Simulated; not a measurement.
# Atoms in KBiF₆

KBiF₆ in the tetragonal space group P4₂/mcm; a = 5.301 Å and c = 9.160 Å. This is the relaxed structure, by LDA.

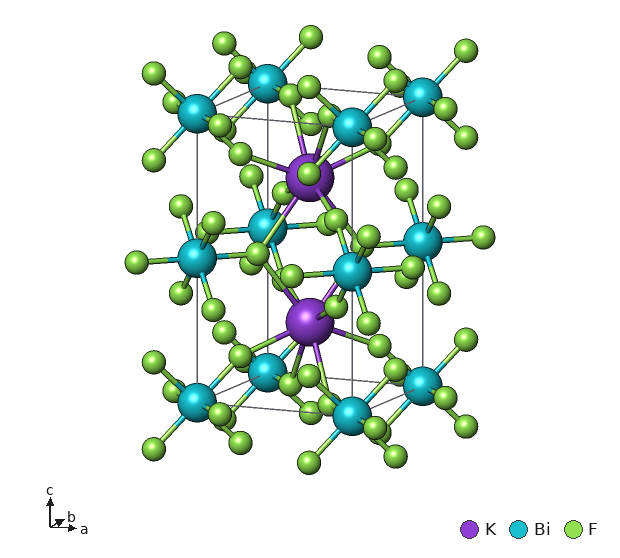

The frame is the conventional cell. Atoms beyond the cell are drawn where they complete the neighbours of those inside.

## Exercises

1. How many F atoms surround each K, and how far away?
2. By how many F atoms is Bi surrounded, and in which shape?

## Answers

1. Eight F, four at 2.48 Å and four at 2.88 Å.
2. Six F, at the corners of an octahedron, 1.99–2.01 Å away.

Whether KBiF₆ takes this structure at room conditions isn't tested here.

Run time: 76 s on 1 thread of AMD EPYC 9R45 (Zen 5), shared host (cell relaxation, LDA, KBiF6, 16 atoms, k-mesh 5×5×3, cutoff 420 eV).
